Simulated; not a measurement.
# Vibrational modes of KZnF₃

KZnF₃ (space group Pm3̄m, No. 221), a = 4.096 Å. The arrows show how the atoms move in three of the vibrations at the zone centre; half a period later all arrows turn round. Modes computed with PBE+D3(BJ) by linear response (a plane-wave cutoff of 420 eV and 6 × 6 × 6 k-points), at the computed lattice constants.

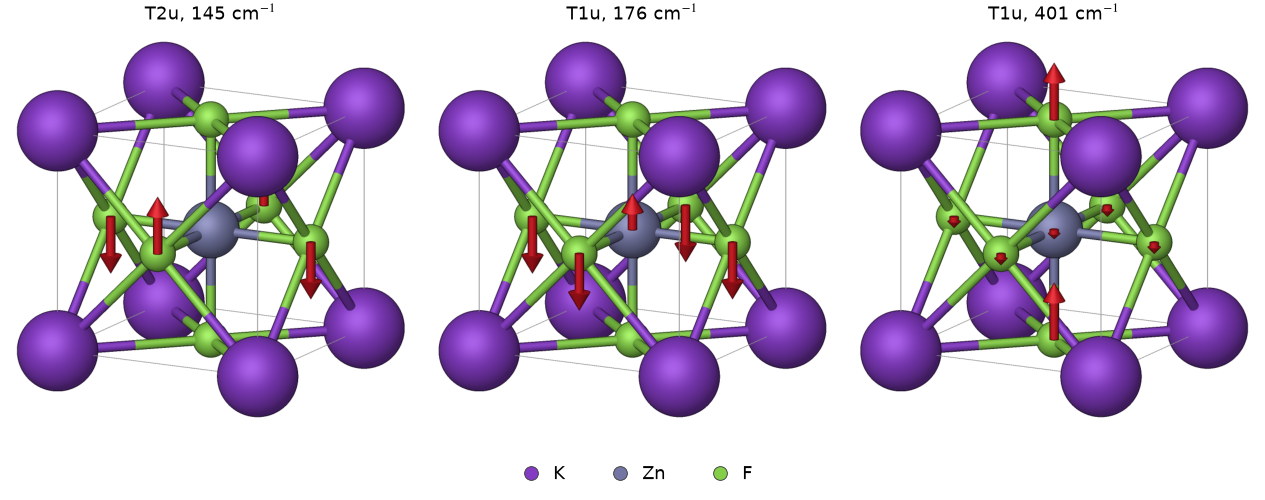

The T2u mode at 145 cm⁻¹ is threefold, so the motion can also point elsewhere; in it the K atom and the Zn atom stay at rest and the F atoms move. It absorbs no infrared light. The T1u mode at 176 cm⁻¹ is threefold, so the motion can also point elsewhere; in it F has 59 % of the kinetic energy. It absorbs infrared light. The T1u mode at 401 cm⁻¹ is threefold, so the motion can also point elsewhere; in it only Zn and F atoms move. It absorbs infrared light. The electric field that a polar vibration sets up near the zone centre splits off a longitudinal mode at a higher frequency, which isn't drawn here.

Measured cost: 20 s on 4 threads of Intel Xeon Platinum 8488C (Sapphire Rapids), shared host (DFPT phonons, PBE+D3(BJ), KZnF3, 5 atoms, k-mesh 6×6×6, cutoff 420 eV).
